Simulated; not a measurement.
**Single-point calculation, with input and output: Cu (part 1 of 2)**

System: Cu (Fm-3m, 18 atoms in the cell).
Method: DFT PBE, scalar-relativistic, plane waves, PAW, no spin polarisation.

The structure derives from an entry of the Crystallography Open Database. It belongs to a series of runs on one base structure; here: bulk in the cell of the (4 1 1) plane. Figures and captions count atoms from 1; the log counts them from 0 in places.

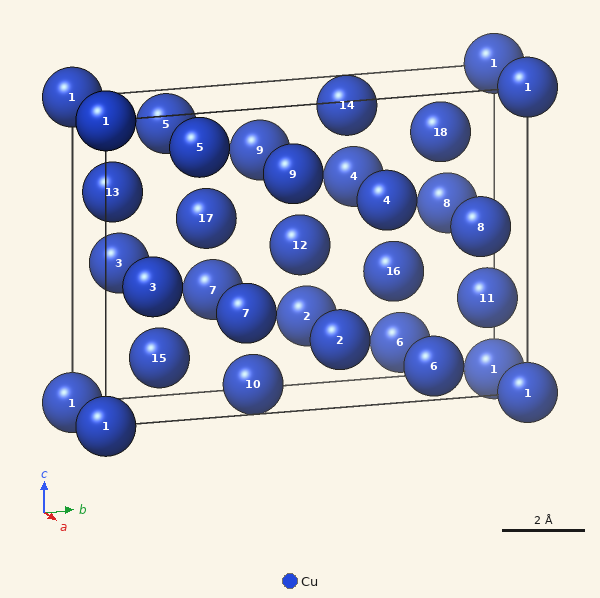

Figure 1. The structure (spheres-only view of the cell of the calculation, seen slightly off an axis; atoms are numbered from 1 in the order of the input). An atom can appear more than once, as a periodic image.

### Input
```yaml
crystal:
  lattice:
    - [2.5666196354, 0.0, 0.0]
    - [0.0, 10.8892448935, 0.0]
    - [0.0, 0.0, 7.6998589062]
  atoms:
    - { symbol: Cu, position: [0.0, 0.0, 0.0] }
    - { symbol: Cu, position: [1.0, 0.5555555556, 0.2222222222] }
    - { symbol: Cu, position: [0.0, 0.1111111111, 0.4444444444] }
    - { symbol: Cu, position: [1.0, 0.6666666667, 0.6666666667] }
    - { symbol: Cu, position: [0.0, 0.2222222222, 0.8888888889] }
    - { symbol: Cu, position: [1.0, 0.7777777778, 0.1111111111] }
    - { symbol: Cu, position: [1.0, 0.3333333333, 0.3333333333] }
    - { symbol: Cu, position: [1.0, 0.8888888889, 0.5555555556] }
    - { symbol: Cu, position: [1.0, 0.4444444444, 0.7777777778] }
    - { symbol: Cu, position: [0.5, 0.3888888889, 0.0555555556] }
    - { symbol: Cu, position: [0.5, 0.9444444444, 0.2777777778] }
    - { symbol: Cu, position: [0.5, 0.5, 0.5] }
    - { symbol: Cu, position: [0.5, 0.0555555556, 0.7222222222] }
    - { symbol: Cu, position: [0.5, 0.6111111111, 0.9444444444] }
    - { symbol: Cu, position: [0.5, 0.1666666667, 0.1666666667] }
    - { symbol: Cu, position: [0.5, 0.7222222222, 0.3888888889] }
    - { symbol: Cu, position: [0.5, 0.2777777778, 0.6111111111] }
    - { symbol: Cu, position: [0.5, 0.8333333333, 0.8333333333] }
basis:
  ecutwfc: 420
kpoints:
  mp_grid: { grid: [14, 4, 6] }
hamiltonian:
  xc: pbe
scf:
  occupations: { method: gaussian, width: 0.1 }
output:
  forces: true
  stress: true
  eigenvalues: true
```

Launch command:
```bash
dft run input.yaml --threads 4 --pin off --max-ram 11264MiB --backend cpu --events-out ev --progress --plain --runs-dir out
```

### What the program printed
```
Engine: dft, x86_64-unknown-linux-gnu
Pseudopotentials: kind: paw
Pseudopotential: Cu, paw, valence charge 19, recommended cutoff 420 eV (normal), Cu.paw
Functional definition: PBE
  parameter kappa = 0.804
  parameter beta = 0.06672455060314922
  exchange = pbe_x(kappa = kappa, mu = beta*pi^2/3)
  correlation = pbe_c(beta = beta)
Crystal: 18 atoms, lattice volume = 215.200 Å³
Basis set: ecut = 420 eV, 4233 PW (Γ), exchange–correlation on 36×150×108 points (8 copies of the dense FFT grid, shifted against one another)
Bands: 206, of which v1, the nominal top of the filled ones, is band 171 counted from 1 (170 counted from 0)
Symmetry: 72 space group operations
Space group: Fm-3m (ITA 225), of the structure as read, at distance tolerance 6.0e-5 Å
k-points: 112 of 336
Non-local potential: Cu, projectors of the file, l = 0: 3, l = 1: 2, l = 2: 3, l = 3: 1
PAW form: soft (Blöchl's): semilocal exchange-correlation on the pseudo side does not see the compensation charge
PAW one-centre angular grid: Cu, 590 points (default); XC on 64 Gauss nodes
Initial density: superposition of atomic densities (neutral atoms: chi_scale 0, normalization atom), corrected by the library's trained network
Initial wavefunctions: pseudopotential atomic-orbital guess
Functional: x = pbe(κ = 0.804, μ = 0.2195149727645171), c = pbe(β = 0.06672455060314922)
SCF iter   1: F=—  HF=-119253.155138 eV  |F-HF|=—  |Δ(HF+E_count)|=         —  Δρ=8.59e-4  dr2=5.04e-4  ethr=1.77e-3  ⟨swp⟩=4.9  Hψ=73339  notcnv=0  defer=1222
preconditioner: auto → Kerker (q_TF=auto, 2.947 Å⁻¹)  [metal: Δε(μ)=0.022 eV  Ē_g=10.215 eV  σ=0.100 eV  W_gap=0.12  n_scr=90 (ndim 8)  ℏωp=35.6 eV  f_vac=0.000  D(μ)=5.11/eV (n_scr^D=30)]
SCF iter   2: F=—  HF=-119253.156681 eV  |F-HF|=—  |Δ(HF+E_count)|=   1.54e-3  Δρ=4.76e-4  dr2=1.62e-4  ethr=1.47e-7  ⟨swp⟩=3.2  Hψ=56238  notcnv=0  defer=1622
SCF iter   3: F=—  HF=-119253.157169 eV  |F-HF|=—  |Δ(HF+E_count)|=   4.88e-4  Δρ=8.63e-5  dr2=7.92e-6  ethr=4.74e-8  ⟨swp⟩=2.0  Hψ=31046  notcnv=0  defer=1622
SCF iter   4: F=—  HF=-119253.156791 eV  |F-HF|=—  |Δ(HF+E_count)|=   3.78e-4  Δρ=2.57e-5  dr2=1.05e-6  ethr=2.32e-9  ⟨swp⟩=2.1  Hψ=32603  notcnv=0  defer=1622
SCF iter   5: F=—  HF=-119253.156791 eV  |F-HF|=—  |Δ(HF+E_count)|=   1.18e-7  Δρ=1.70e-5  dr2=3.05e-7  ethr=3.08e-10  ⟨swp⟩=2.1  Hψ=32379  notcnv=0  defer=1622
SCF iter   6: F=-119253.156791 eV  HF=-119253.156791 eV  |F-HF|=2.18e-10  |Δ(HF+E_count)|=   5.59e-8  Δρ=4.27e-6  dr2=2.53e-8  ethr=2.92e-11  ⟨swp⟩=8.5  Hψ=103787  notcnv=0
SCF 1 converged in 6 iterations: F = -119253.156791 eV  dr2 = 2.53e-8
  greatest PAW one-centre occupation: 1.000 electrons in one spin orbital (limit 2), on the Cu atom at site 17 (counted from 0), in its partial waves of l = 0
```

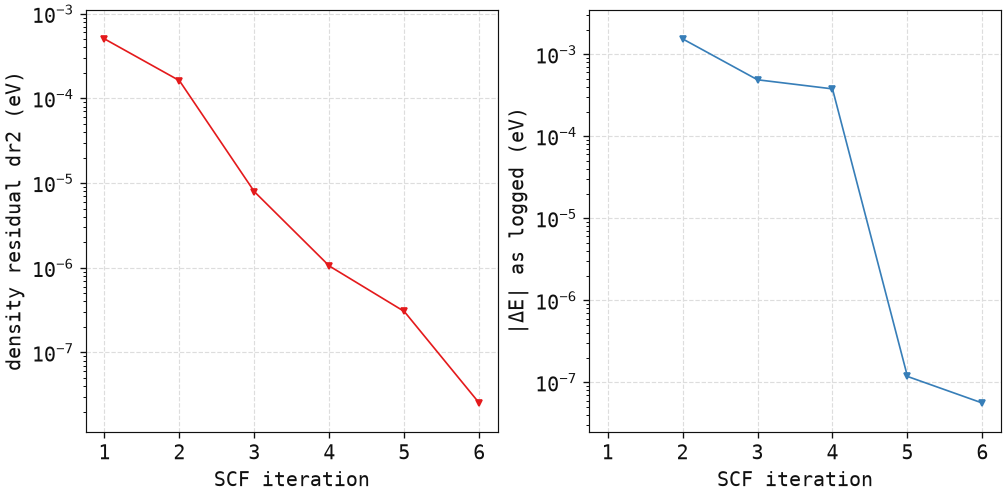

Figure 2. Convergence of the self-consistent field: density residual dr2 and size of the energy change against the SCF iteration. The residual falls at every step.

```
SCF converged after 6 iterations
Free energy (F): -119253.156791 eV
Harris-Foulkes:  -119253.156791 eV  (|F-HF|=2.18e-10)
Internal energy: -119253.131189 eV  (E = F + TS)
E sigma→0 (E₀):  -119253.143990 eV
Entropy (-TS):   -0.025603 eV (-1.422 meV/atom)
Fermi energy:    16.508226 eV
--- Per-component energies (eV) ---
  E_band       = -6546.313455
  E_kinetic    = 5396.305086
  E_local      = -73310.657453  (includes V_loc(G=0)·N_el)
  E_nonlocal   = 7018.116624
  E_hartree    = 32282.144999
  E_xc         = -1610.704274
  E_vxc        = -2078.488022  (∫ρ·V_xc dr)
  E_paw        = -29933.267179  (= ΣΔE_a)
  E_vpaw       = -8135.910333  (= ΣTr[D̂ρ^β])
  E_aug_tail   = 0.004392  (compensation charges beyond the density's cutoff)
  E_ewald      = -59095.073384
  E_smearing   = -0.025603  (= −TS)
  E_closure    = 0.000000  (closes the sum)
  Σ components = -119253.156791   (vs F -119253.156791, Δ=0.00e0)
--- Forces (eV/Å), atoms counted from 1 ---
  atom   1  Cu    -0.00000000     0.00000000    -0.00000000
  atom   2  Cu     0.00000000     0.00000000    -0.00000000
  atom   3  Cu    -0.00000000     0.00000000    -0.00000000
  atom   4  Cu    -0.00000000     0.00000000    -0.00000000
  atom   5  Cu    -0.00000000     0.00000000     0.00000000
  atom   6  Cu    -0.00000000     0.00000000     0.00000000
  atom   7  Cu     0.00000000     0.00000000    -0.00000000
  atom   8  Cu     0.00000000     0.00000000     0.00000000
  atom   9  Cu    -0.00000000     0.00000000    -0.00000000
  atom  10  Cu    -0.00000000     0.00000000     0.00000000
  atom  11  Cu    -0.00000000    -0.00000000     0.00000000
  atom  12  Cu    -0.00000000     0.00000000     0.00000000
  atom  13  Cu     0.00000000     0.00000000    -0.00000000
  atom  14  Cu    -0.00000000     0.00000000     0.00000000
  atom  15  Cu    -0.00000000     0.00000000     0.00000000
  atom  16  Cu     0.00000000     0.00000000     0.00000000
  atom  17  Cu    -0.00000000     0.00000000     0.00000000
  atom  18  Cu    -0.00000000     0.00000000     0.00000000
  max |Σ_I F_I| component: 5.69e-26 eV/Å
--- Stress (GPa, compression-positive) ---
        0.403150       0.000000      -0.000000
       -0.000000      -0.262669      -0.054607
        0.000000      -0.054607      -0.221445
  P = ⅓ Tr σ = -0.0270 GPa (-0.270 kbar)
--- Band table (eV; the first three rows and the last of 112) ---
  k-point 0: bands = ["-96.0400", "-96.0357", "-96.0357", "-96.0322", "-96.0322", "-96.0303", "-96.0303", "-96.0294", "-96.0294", "-96.0283", "-96.0283", "-96.0261", "-96.0261", "-96.0260", "-96.0260", "-96.0234", "-96.0234", "-96.0227", "-53.4529", "-53.4493", "-53.4493", "-53.4467", "-53.4467", "-53.4411", "-53.4411", "-53.4398", "-53.4398", "-53.4324", "-53.4324", "-53.4187", "-53.4187", "-53.4104", "-53.4104", "-53.4033", "-53.4033", "-53.3961", "-53.3914", "-53.3908", "-53.3908", "-53.3891",
      "-53.3891", "-53.3856", "-53.3856", "-53.3842", "-53.3842", "-53.3794", "-53.3794", "-53.3783", "-53.3783", "-53.3744", "-53.3744", "-53.3735", "-53.3735", "-53.3725", "-53.3725", "-53.3703", "-53.3703", "-53.3683", "-53.3683", "-53.3680", "-53.3680", "-53.3651", "-53.3651", "-53.3637", "-53.3637", "-53.3628", "-53.3628", "-53.3573", "-53.3558", "-53.3558", "-53.3551", "-53.3521", "7.1891", "8.4864", "8.4864", "9.6751", "9.6751", "10.5474", "10.5474", "10.6673",
      "10.6673", "11.2663", "11.2663", "11.6972", "11.9078", "11.9078", "11.9327", "11.9327", "12.1585", "12.1767", "12.1767", "12.4779", "12.4779", "12.7568", "12.7568", "12.9788", "12.9788", "13.1382", "13.1382", "13.2202", "13.2202", "13.3056", "13.3056", "13.4782", "13.4782", "13.4877", "13.4877", "13.5212", "13.5212", "13.5394", "13.5419", "13.5420", "13.6126", "13.6126", "13.6211", "13.6211", "13.6220", "13.6220", "13.6256", "13.6256",
      "13.6882", "13.6882", "13.6997", "13.6997", "13.7065", "13.7065", "13.7241", "13.7241", "13.7267", "13.7267", "13.7966", "13.7966", "13.8308", "13.8308", "13.8700", "13.8700", "13.9857", "13.9857", "14.1897", "14.1897", "14.2473", "14.2473", "14.3260", "14.3260", "14.3583", "14.3590", "14.4397", "14.4397", "14.4777", "14.4777", "14.5941", "14.5941", "14.6308", "14.6308", "14.6542", "14.6542", "14.6573", "14.6573", "14.6818", "14.6818",
      "14.7576", "14.7576", "14.7583", "14.7583", "14.9061", "14.9434", "14.9434", "14.9445", "14.9445", "15.0643", "15.0671", "15.4287", "15.4287", "16.9719", "16.9719", "17.0522", "17.0522", "17.9627", "19.2092", "19.2092", "21.4496", "21.4496", "21.4705", "21.4705", "23.2980", "23.2980", "23.5259", "23.7803", "23.7803", "25.0133", "25.0133", "25.4073", "25.4074", "29.4328", "29.4330", "29.5104", "29.5104", "30.8245", "30.8246", "30.8697",
      "30.8697", "31.2591", "31.2591", "32.0946", "32.0946", "32.1099"]
```

Run time: the PBE single point behind this (18 atoms in its input) needed 68 s (wall time) on 4 threads of AMD EPYC 7R43 (Zen 3), with a peak memory of 3.6 GiB. The host was shared, so the time is rough. The program was a development build.
